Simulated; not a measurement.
# Relaxation around Cl on the O site in La₂O₃

Cl on the O site in La₂O₃, a crystal with space group P3̄m1: neutral, in a supercell of 90 atoms whose total spin moment was set to 1 μB. The atoms were relaxed with PBEsol.

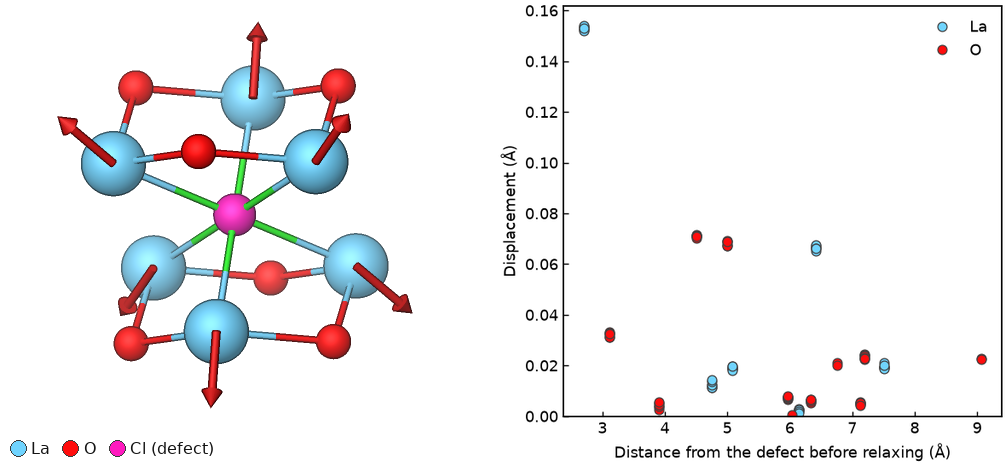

Left: the surroundings of the defect before relaxing, with arrows 10 times as long as the displacements. Right: how far each other atom moves.

The nearest neighbours of the Cl atom are six La. Their distance from it grows from 2.70 to 2.85 Å on average. The largest displacement of another atom is 0.15 Å; beyond 5.9 Å, half the shortest distance between a defect and its periodic image, no atom moves by more than 0.07 Å.

The run (relaxation of atoms, PBEsol, spin-polarised, La36ClO53, 90 atoms, k-mesh 1×1×1, cutoff 420 eV) took 13 min on 4 threads of Arm Neoverse V1, shared host.
